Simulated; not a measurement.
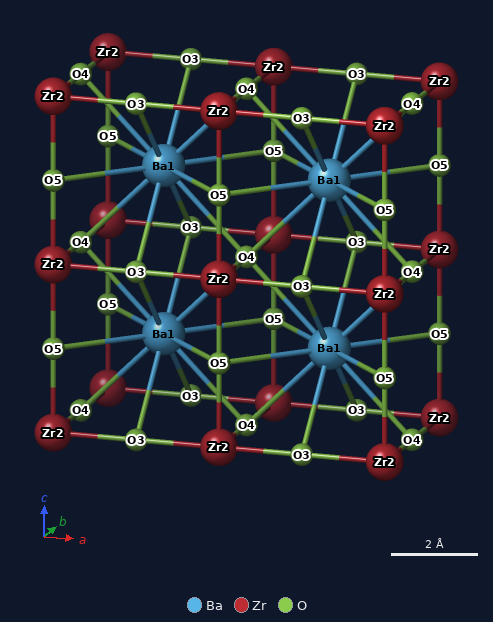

Figure 1. The structure (ball-and-stick view of the cell of the calculation, repeated 2 × 1 × 2, seen slightly off an axis; atoms are numbered from 1 in the order of the input).

## BaZrO3: single-point calculation

BaZrO3 (Pm-3m, 5 atoms in the cell), computed with DFT LDA, scalar-relativistic, plane waves, PAW, no spin polarisation.

The structure derives from an entry of the Crystallography Open Database. Figures and captions count atoms from 1; the log counts them from 0 in places.

**Input file**
```yaml
crystal:
  lattice:
    - [4.0627601411, 0.0, 0.0]
    - [0.0, 4.0627601411, 0.0]
    - [0.0, 0.0, 4.0627601411]
  atoms:
    - { symbol: Ba, position: [0.5, 0.5, 0.5] }
    - { symbol: Zr, position: [0.0, 0.0, 0.0] }
    - { symbol: O, position: [0.5, 0.0, 0.0] }
    - { symbol: O, position: [0.0, 0.5, 0.0] }
    - { symbol: O, position: [0.0, 0.0, 0.5] }
basis:
  ecutwfc: 520.0
kpoints:
  mp_grid: { grid: [6, 6, 6] }
hamiltonian:
  xc: lda
scf:
  occupations: { method: gaussian, width: 0.05 }
output:
  forces: true
  stress: true
  eigenvalues: true
  write_density: true
  write_potential: true
  elf: true
  volumetric_format: npy
```

Run on 1 thread of Intel Xeon (Sapphire Rapids), 32 GiB of memory available, shared host.

Launched with:
```bash
dft run input.yaml --threads 1 --pin off --max-ram 2048MiB --backend cpu --events-out ev --progress --plain --runs-dir out
```

**What the program printed**
```
Engine: dft, x86_64-unknown-linux-gnu
Pseudopotentials: kind: paw
Pseudopotential: Ba, paw, valence charge 10, recommended cutoff 420 eV (normal), Ba.paw
Pseudopotential: Zr, paw, valence charge 12, recommended cutoff 420 eV (normal), Zr.paw
Pseudopotential: O, paw, valence charge 6, recommended cutoff 420 eV (normal), O.paw
Functional definition: SPW92
  exchange = slater_x
  correlation = pw_c
Crystal: 5 atoms, lattice volume = 67.060 Å³
Basis set: ecut = 520 eV, 1839 PW (Γ)
Bands: 25, of which v1, the nominal top of the filled ones, is band 20 counted from 1 (19 counted from 0)
Symmetry: 48 space group operations
Space group: Pm-3m (ITA 221), of the structure as read, at distance tolerance 4.1e-5 Å
k-points: 20 of 216
Non-local potential: Ba, projectors of the file, l = 0: 3, l = 1: 2, l = 2: 2, l = 3: 2
Non-local potential: Zr, projectors of the file, l = 0: 3, l = 1: 2, l = 2: 2, l = 3: 2
Non-local potential: O, projectors of the file, l = 0: 2, l = 1: 2, l = 2: 1
PAW form: soft (Blöchl's): semilocal exchange-correlation on the pseudo side does not see the compensation charge
PAW frozen core: Ba, regenerated for the run's functional, and the local potential with it (the file was generated under x = pbe(κ = 0.804, μ = 0.2195149727645171), c = pbe(β = 0.06672455060314922))
PAW frozen core: Zr, regenerated for the run's functional, and the local potential with it (the file was generated under x = pbe(κ = 0.804, μ = 0.2195149727645171), c = pbe(β = 0.06672455060314922))
PAW frozen core: O, regenerated for the run's functional, and the local potential with it (the file was generated under x = pbe(κ = 0.804, μ = 0.2195149727645171), c = pbe(β = 0.06672455060314922))
PAW one-centre angular grid: Ba, 194 points (default); XC on 64 Gauss nodes
PAW one-centre angular grid: Zr, 590 points (default); XC on 64 Gauss nodes
PAW one-centre angular grid: O, 110 points (default); XC on 64 Gauss nodes
Initial density: superposition of atomic densities (neutral atoms: chi_scale 0, normalization atom), corrected by the library's trained network
Initial wavefunctions: pseudopotential atomic-orbital guess
Functional: x = slater, c = lda
SCF iter   1: F=—  HF=-11532.300370 eV  |F-HF|=—  |Δ(HF+E_count)|=         —  Δρ=1.62e-2  dr2=1.61e-1  ethr=1.77e-3  ⟨swp⟩=7.4  Hψ=2689  notcnv=0
preconditioner: auto → Resta (q_TF=auto, 2.503 Å⁻¹)  ε∞=3.9  [insulator: Δε(μ)=3.067 eV  Ē_g=16.319 eV  σ=0.050 eV  W_gap=1.00  n_scr=18 (ndim 8)  ℏωp=28.0 eV  f_vac=0.000  D(μ)=0.00/eV (n_scr^D=0)  ε∞_Penn≈3.9]
SCF iter   2: F=—  HF=-11532.262366 eV  |F-HF|=—  |Δ(HF+E_count)|=   3.80e-2  Δρ=5.44e-3  dr2=7.52e-3  ethr=4.02e-4  ⟨swp⟩=2.4  Hψ=945  notcnv=0  defer=18
SCF iter   3: F=—  HF=-11532.260299 eV  |F-HF|=—  |Δ(HF+E_count)|=   2.07e-3  Δρ=2.18e-3  dr2=1.45e-3  ethr=1.88e-5  ⟨swp⟩=2.0  Hψ=817  notcnv=0  defer=20
SCF iter   4: F=—  HF=-11532.259878 eV  |F-HF|=—  |Δ(HF+E_count)|=   4.21e-4  Δρ=2.78e-4  dr2=2.81e-5  ethr=3.61e-6  ⟨swp⟩=2.4  Hψ=783  notcnv=0  defer=20
SCF iter   5: F=—  HF=-11532.259877 eV  |F-HF|=—  |Δ(HF+E_count)|=   9.99e-7  Δρ=2.57e-5  dr2=4.36e-7  ethr=7.02e-8  ⟨swp⟩=1.4  Hψ=591  notcnv=0  defer=20
SCF iter   6: F=-11532.259877 eV  HF=-11532.259877 eV  |F-HF|=4.31e-9  |Δ(HF+E_count)|=   1.22e-7  Δρ=4.59e-6  dr2=1.30e-8  ethr=2.50e-10  ⟨swp⟩=13.6  Hψ=3914  notcnv=0
SCF 1 converged in 6 iterations: F = -11532.259877 eV  dr2 = 1.30e-8
  greatest PAW one-centre occupation: 0.997 electrons in one spin orbital (limit 2), on the Zr atom at site 1 (counted from 0), in its partial waves of l = 0
```

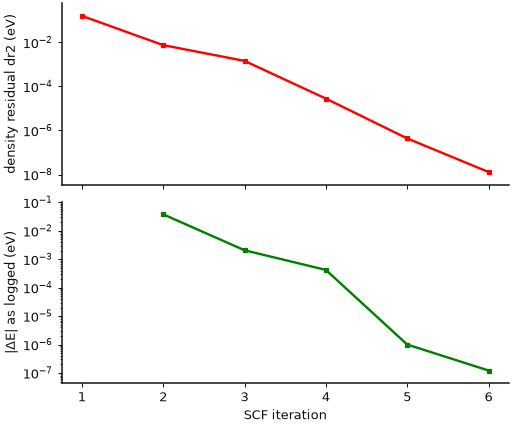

Figure 2. Convergence of the self-consistent field: density residual dr2 and size of the energy change against the SCF iteration. The residual falls at every step.

```
SCF converged after 6 iterations
Free energy (F): -11532.259877 eV
Harris-Foulkes:  -11532.259877 eV  (|F-HF|=4.31e-9)
Internal energy: -11532.259877 eV  (E = F + TS)
E sigma→0 (E₀):  -11532.259877 eV
Fermi energy:    12.393974 eV
--- Per-component energies (eV) ---
  E_band       = -47.093820
  E_kinetic    = 1041.348855
  E_local      = -1839.845406  (includes V_loc(G=0)·N_el)
  E_nonlocal   = 290.366759
  E_hartree    = 654.476691
  E_xc         = -552.514244
  E_vxc        = -616.072364  (∫ρ·V_xc dr)
  E_paw        = -8348.007657  (= ΣΔE_a)
  E_vpaw       = -231.848014  (= ΣTr[D̂ρ^β])
  E_aug_tail   = 0.002166  (compensation charges beyond the density's cutoff)
  E_ewald      = -2779.030723
  E_core_change = 0.943681  (= ΣΔE_core)
  E_smearing   = -0.000000  (= −TS)
  E_closure    = 0.000000  (closes the sum)
  Σ components = -11532.259877   (vs F -11532.259877, Δ=0.00e0)
--- Forces (eV/Å), atoms counted from 1 ---
  atom   1  Ba     0.00000000    -0.00000000     0.00000000
  atom   2  Zr    -0.00000000     0.00000000     0.00000000
  atom   3  O      0.00000000    -0.00000000     0.00000000
  atom   4  O      0.00000000     0.00000000     0.00000000
  atom   5  O      0.00000000     0.00000000     0.00000000
  max |Σ_I F_I| component: 3.25e-29 eV/Å
--- Stress (GPa, compression-positive) ---
       12.422948       0.000000       0.000000
        0.000000      12.422948       0.000000
        0.000000       0.000000      12.422948
  P = ⅓ Tr σ = 12.4229 GPa (124.229 kbar)
--- Band table (eV; the first three rows and the last of 20) ---
  k-point 0: bands = ["-35.4544", "-14.0764", "-13.8428", "-13.8428", "-13.8428", "-5.4432", "-5.2396", "-5.2396", "0.7945", "0.7945", "0.7945", "9.4834", "9.4834", "9.4834", "9.5660", "9.5660", "9.5660", "10.6886", "10.6886", "10.6886", "14.0549", "14.0549", "14.0549", "15.4814", "15.4814"]
  k-point 1: bands = ["-35.4531", "-14.1833", "-13.8397", "-13.8397", "-13.8076", "-5.4958", "-5.2316", "-4.9522", "0.8176", "0.8176", "0.8816", "9.0046", "9.2836", "9.2836", "9.3447", "9.3501", "9.3501", "9.9078", "10.6123", "10.6123", "14.1507", "14.7571", "14.7571", "15.9659", "15.9711"]
  k-point 2: bands = ["-35.4504", "-14.3701", "-13.8335", "-13.8335", "-13.7522", "-5.6848", "-5.2155", "-4.2359", "0.8644", "0.8644", "1.0520", "7.6403", "8.8713", "8.8713", "8.9627", "9.0378", "9.0378", "9.1091", "10.5281", "10.5281", "14.3677", "16.1809", "16.1809", "16.9718", "17.1272"]
  k-point 19: bands = ["-35.4384", "-14.1949", "-14.1949", "-14.1949", "-13.8641", "-3.8747", "-3.8747", "-3.8747", "0.0554", "0.0554", "0.0554", "6.7373", "6.7373", "7.2029", "8.2243", "8.2243", "8.2243", "10.7331", "10.7331", "10.7331", "17.1422", "17.1422", "17.1422", "18.5206", "18.5206"]
```

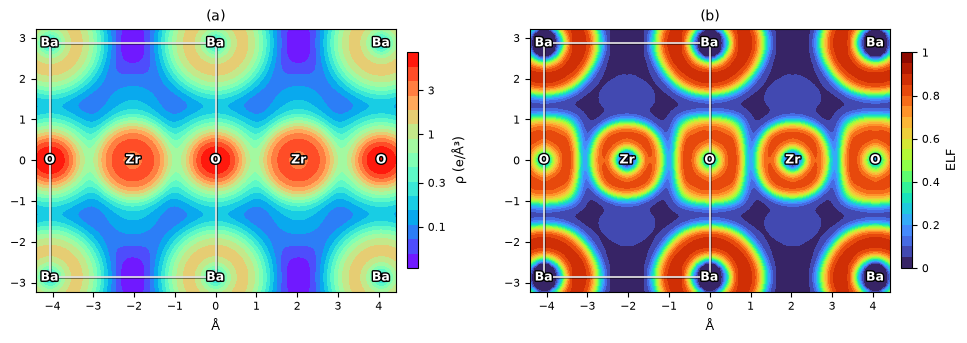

Figure 3. (a) valence charge density (pseudo); (b) ELF on the (110) plane of the conventional cell. The section cuts through Ba, Zr and O sites. Zr–O (2.03 Å): ρ at the midpoint is about 0.79 e/Å³; the ELF peaks at about 0.85 in the valence shell of O, 0.6 Å from its nucleus, and drops to about 0.20 between the two atoms. Ba–O (2.87 Å): ρ is about 0.18 e/Å³ halfway; the ELF is about 0.10 at the midpoint, which marks a largely ionic contact. Away from the nuclei the density in this plane falls to 0.04 e/Å³ at its lowest. The strong features right at Ba and Zr lie inside the PAW spheres (semicore, d or f shells) and say nothing about bonding. The fields are those of the smooth PAW valence density.

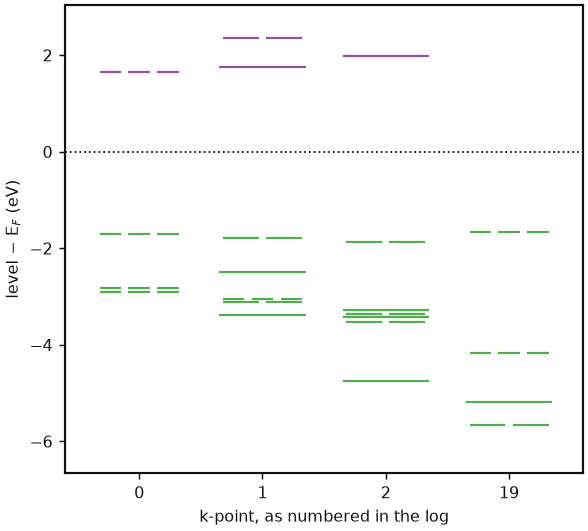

Figure 4. Kohn–Sham levels near the Fermi level (dotted) at the few k-points that the log prints; levels within 0.02 eV of each other stand side by side. Among these points the highest filled and lowest empty levels are 3.32 eV apart, which is the gap on the mesh.

**Results in brief**

- outcome: converged
- space group (tolerance 0.01 Å): Pm-3m (221)
- electrons treated: 40
- free energy: −11532.2599 eV
- Fermi energy: 12.394 eV
- gap on the k-point mesh: 3.32 eV
- pressure: 12.42 GPa
- largest force (length of the vector): under 0.001 eV/Å
- wall time: 2.6 s
- peak memory: 0.43 GiB

**Remarks**

The cell is under a pressure of 12.4 GPa at this level, so it is not at its equilibrium volume.
